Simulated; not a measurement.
**Single-point calculation of MgZn₃**

- system: MgZn₃ (P-6m2, 4 atoms in the cell)
- method: DFT, r2SCAN, plane waves, PAW, no spin polarisation

The structure derives from a Materials Project entry. Figures and captions count atoms from 1; the log counts them from 0 in places.

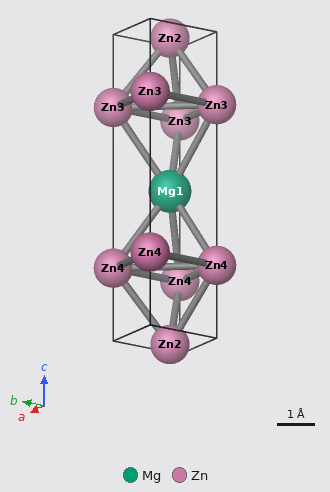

**Figure 1.** The structure (ball-and-stick view of the cell of the calculation, seen at an oblique angle; atoms are numbered from 1 in the order of the input).

Input
```yaml
crystal:
  lattice:
    - [2.8628617115, 0.0, 0.0]
    - [-1.4314308557, 2.4793109697, 0.0]
    - [0.0, 0.0, 8.4970725113]
  atoms:
    - { symbol: Mg, position: [0.6666666667, 0.3333333333, 0.5] }
    - { symbol: Zn, position: [0.6666666667, 0.3333333333, 0.0] }
    - { symbol: Zn, position: [0.0, 0.0, 0.7621783995] }
    - { symbol: Zn, position: [0.0, 0.0, 0.2378216005] }
basis:
  ecutwfc: 500
kpoints:
  mp_grid: { grid: [18, 18, 6] }
hamiltonian:
  xc: r2scan
scf:
  occupations: { method: gaussian, width: 0.1 }
  algorithm: density_mixing
output:
  forces: true
  eigenvalues: true
  stress: true
```

Hardware: 1 thread of Arm Neoverse V2, 24 GiB of memory available, shared host.

Command:
```bash
dft run input.yaml --threads 1 --pin off --max-ram 2560MiB --backend cpu --events-out ev --progress --plain --runs-dir out
```

Output
```
Engine: dft, aarch64-unknown-linux-gnu
Pseudopotentials: kind: paw
Pseudopotential: Mg, paw, valence charge 10, recommended cutoff 500 eV (meta_gga), Mg.paw
Pseudopotential: Zn, paw, valence charge 12, recommended cutoff 500 eV (meta_gga), Zn.paw
Functional definition: r2SCAN
  parameter k0 = 0.174
  parameter k1 = 0.065
  parameter a1 = 4.9479
  exchange = r2scan_x(k0 = k0, k1 = k1, a1 = a1)
  correlation = r2scan_c
Crystal: 4 atoms, lattice volume = 60.312 Å³
Basis set: ecut = 500 eV, 1531 PW (Γ), exchange–correlation on 96×96×256 points (64 copies of the dense FFT grid, shifted against one another)
Bands: 28, of which v1, the nominal top of the filled ones, is band 23 counted from 1 (22 counted from 0)
Symmetry: 12 space group operations
Space group: P-6m2 (ITA 187), of the structure as read, at distance tolerance 3.9e-5 Å
k-points: 148 of 1944 (time reversal used)
Non-local potential: Mg, projectors of the file, l = 0: 3, l = 1: 2, l = 2: 1
Non-local potential: Zn, projectors of the file, l = 0: 2, l = 1: 2, l = 2: 3, l = 3: 1
PAW form: soft (Blöchl's): semilocal exchange-correlation on the pseudo side does not see the compensation charge
PAW frozen core: Mg, regenerated for the run's functional (the file was generated under x = pbe(κ = 0.804, μ = 0.2195149727645171), c = pbe(β = 0.06672455060314922))
PAW frozen core: Zn, regenerated for the run's functional (the file was generated under x = pbe(κ = 0.804, μ = 0.2195149727645171), c = pbe(β = 0.06672455060314922))
PAW one-centre angular grid: Mg, 302 points (default); XC on 224 Gauss nodes
PAW one-centre angular grid: Zn, 590 points (default); XC on 261 of its mesh's 2673 points in the sphere
Initial density: superposition of atomic densities (neutral atoms: chi_scale 0, normalization atom), corrected by the library's trained network
Initial wavefunctions: pseudopotential atomic-orbital guess
Functional: x = r2scan, c = r2scan; τ floored in thin density (d = 2e-4 eV/Å³)
SCF iter   1: F=—  HF=-11903.254083 eV  |F-HF|=—  |Δ(HF+E_count)|=         —  Δρ=1.95e-2  dr2=1.36e-1  dr2_τ=4.53e-3  ethr=1.77e-3  ⟨swp⟩=6.0  Hψ=18721  notcnv=0
preconditioner: auto → Kerker (q_TF=auto, 2.608 Å⁻¹)  [metal: Δε(μ)=0.027 eV  Ē_g=11.779 eV  σ=0.100 eV  W_gap=0.15  n_scr=12 (ndim 8)  ℏωp=29.5 eV  f_vac=0.000  D(μ)=0.91/eV (n_scr^D=4)]
SCF iter   2: F=—  HF=-11903.239003 eV  |F-HF|=—  |Δ(HF+E_count)|=   1.51e-2  Δρ=2.80e-3  dr2=1.97e-2  dr2_τ=5.41e-4  ethr=2.95e-4  ⟨swp⟩=2.0  Hψ=8757  notcnv=0  defer=102
SCF iter   3: F=—  HF=-11903.234101 eV  |F-HF|=—  |Δ(HF+E_count)|=   4.90e-3  Δρ=3.87e-3  dr2=1.45e-2  dr2_τ=2.16e-5  ethr=4.27e-5  ⟨swp⟩=2.0  Hψ=7255  notcnv=0  defer=102
SCF iter   4: F=—  HF=-11903.231987 eV  |F-HF|=—  |Δ(HF+E_count)|=   2.11e-3  Δρ=1.26e-3  dr2=3.59e-3  dr2_τ=4.50e-6  ethr=3.15e-5  ⟨swp⟩=1.1  Hψ=4079  notcnv=0  defer=102
SCF iter   5: F=—  HF=-11903.231547 eV  |F-HF|=—  |Δ(HF+E_count)|=   4.40e-4  Δρ=4.05e-4  dr2=6.78e-4  dr2_τ=9.83e-7  ethr=7.81e-6  ⟨swp⟩=2.3  Hψ=6311  notcnv=0  defer=102
SCF iter   6: F=—  HF=-11903.231504 eV  |F-HF|=—  |Δ(HF+E_count)|=   4.28e-5  Δρ=3.95e-4  dr2=6.55e-5  dr2_τ=4.55e-7  ethr=1.47e-6  ⟨swp⟩=2.6  Hψ=6560  notcnv=0  defer=102
SCF iter   7: F=—  HF=-11903.231471 eV  |F-HF|=—  |Δ(HF+E_count)|=   3.30e-5  Δρ=1.00e-4  dr2=1.08e-5  dr2_τ=8.08e-8  ethr=1.42e-7  ⟨swp⟩=2.0  Hψ=6868  notcnv=0  defer=102
SCF iter   8: F=—  HF=-11903.231480 eV  |F-HF|=—  |Δ(HF+E_count)|=   8.60e-6  Δρ=3.13e-5  dr2=7.24e-7  dr2_τ=5.31e-9  ethr=2.34e-8  ⟨swp⟩=2.0  Hψ=6939  notcnv=0  defer=102
SCF iter   9: F=—  HF=-11903.231480 eV  |F-HF|=—  |Δ(HF+E_count)|=   4.97e-7  Δρ=1.41e-5  dr2=1.65e-7  dr2_τ=8.57e-10  ethr=1.57e-9  ⟨swp⟩=2.0  Hψ=7042  notcnv=0  defer=102
SCF iter  10: F=-11903.231481 eV  HF=-11903.231481 eV  |F-HF|=9.62e-10  |Δ(HF+E_count)|=   1.13e-7  Δρ=2.47e-6  dr2=5.22e-9  dr2_τ=3.47e-11  ethr=2.17e-10  ⟨swp⟩=7.4  Hψ=19648  notcnv=0
SCF 1 converged in 10 iterations: F = -11903.231481 eV  dr2 = 5.22e-9
  greatest PAW one-centre occupation: 1.000 electrons in one spin orbital (limit 2), on the Mg atom at site 0 (counted from 0), in its partial waves of l = 0
```

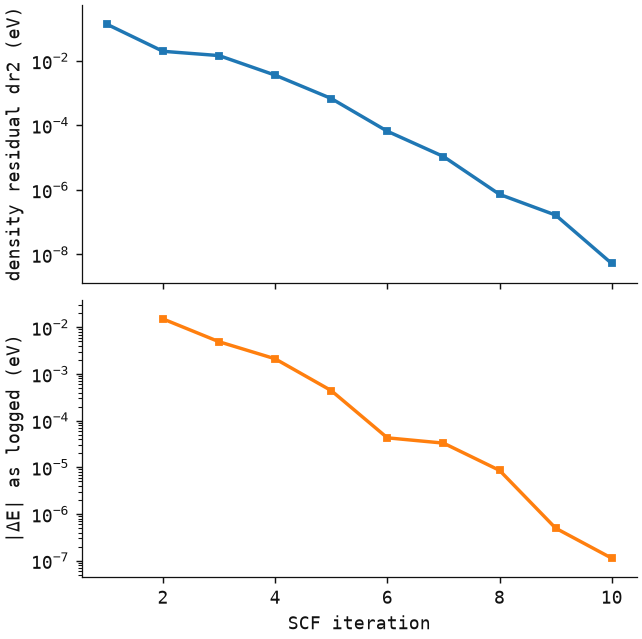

**Figure 2.** Convergence of the self-consistent field: density residual dr2 and size of the energy change against the SCF iteration. The residual falls at every step.

```
SCF converged after 10 iterations
Free energy (F): -11903.231481 eV
Harris-Foulkes:  -11903.231481 eV  (|F-HF|=9.62e-10)
Internal energy: -11903.226424 eV  (E = F + TS)
E sigma→0 (E₀):  -11903.228953 eV
Entropy (-TS):   -0.005056 eV (-1.264 meV/atom)
Fermi energy:    10.821705 eV
--- Per-component energies (eV) ---
  E_band       = -197.415869
  E_kinetic    = 469.155146
  E_local      = -6191.021647  (includes V_loc(G=0)·N_el)
  E_nonlocal   = 1935.028763
  E_hartree    = 2516.302264
  E_xc         = -402.370737
  E_vxc        = -206.086836  (∫ρ·V_xc dr)
  E_paw        = -5831.858639  (= ΣΔE_a)
  E_vpaw       = -1249.516909  (= ΣTr[D̂ρ^β])
  E_aug_tail   = -0.000116  (compensation charges beyond the density's cutoff)
  E_vtau       = 12.422618  (kinetic-family band-sum trace: ∫τ·v_τ [+ j·A + Jᵃ·Aᵃ] dr)
  E_ewald      = -4397.887395
  E_core_change = -0.574064  (= ΣΔE_core)
  E_smearing   = -0.005056  (= −TS)
  E_closure    = 0.000000  (closes the sum)
  Σ components = -11903.231481   (vs F -11903.231481, Δ=0.00e0)
--- Forces (eV/Å), atoms counted from 1 ---
  atom   1  Mg    -0.00000000    -0.00000000     0.00000000
  atom   2  Zn    -0.00000000    -0.00000000     0.00000000
  atom   3  Zn     0.00000000     0.00000000     0.00187998
  atom   4  Zn     0.00000000     0.00000000    -0.00187998
  max |Σ_I F_I| component: 3.70e-17 eV/Å
--- Stress (GPa, compression-positive) ---
        4.621207       0.000000       0.000000
        0.000000       4.621207      -0.000000
        0.000000      -0.000000       4.666397
  P = ⅓ Tr σ = 4.6363 GPa (46.363 kbar)
--- Band table (eV; the first three rows and the last of 148) ---
  k-point 0: bands = ["-67.9281", "-33.0190", "-32.9949", "-32.9949", "-0.1099", "1.7524", "1.9081", "2.5918", "2.5918", "2.6267", "2.6267", "2.6952", "2.8465", "2.8465", "2.9831", "2.9840", "2.9840", "3.2233", "3.2233", "3.2496", "3.3483", "3.3483", "8.4526", "10.8399", "20.0060", "21.1833", "24.2795", "24.2795"]
  k-point 1: bands = ["-67.9281", "-33.0190", "-32.9949", "-32.9949", "-0.0698", "1.5669", "1.9338", "2.5919", "2.5919", "2.6097", "2.6266", "2.6266", "2.8466", "2.8466", "2.8736", "2.9840", "2.9840", "3.2237", "3.2237", "3.3479", "3.3479", "3.7466", "7.8081", "11.5858", "18.5217", "22.7496", "24.3363", "24.3363"]
  k-point 2: bands = ["-67.9280", "-33.0190", "-32.9949", "-32.9949", "0.0271", "1.2583", "1.9469", "2.5336", "2.5920", "2.5920", "2.6264", "2.6264", "2.8467", "2.8467", "2.8499", "2.9839", "2.9839", "3.2245", "3.2245", "3.3472", "3.3472", "4.5881", "6.6992", "12.9759", "16.7063", "24.5017", "24.5017", "24.7942"]
  k-point 147: bands = ["-67.9176", "-33.0550", "-33.0544", "-33.0048", "2.1428", "2.2218", "2.3448", "2.3571", "2.5083", "2.7183", "2.7932", "2.8009", "2.8132", "2.8664", "3.0687", "3.1854", "3.2423", "3.2893", "3.3462", "9.2932", "9.5371", "9.5962", "10.0254", "10.3394", "10.4015", "13.1326", "14.2065", "14.6225"]
```

Key numbers

- outcome: converged
- space group (tolerance 0.01 Å): P-6m2 (187)
- electrons treated: 46
- free energy: −11903.2315 eV
- Fermi energy: 10.822 eV
- gap on the k-point mesh: none (metallic)
- pressure: 4.64 GPa
- largest force (length of the vector): 0.002 eV/Å
- wall time: 46 s
- peak memory: 0.59 GiB

Settings chosen away from the usual ones: scf.algorithm set to density_mixing.
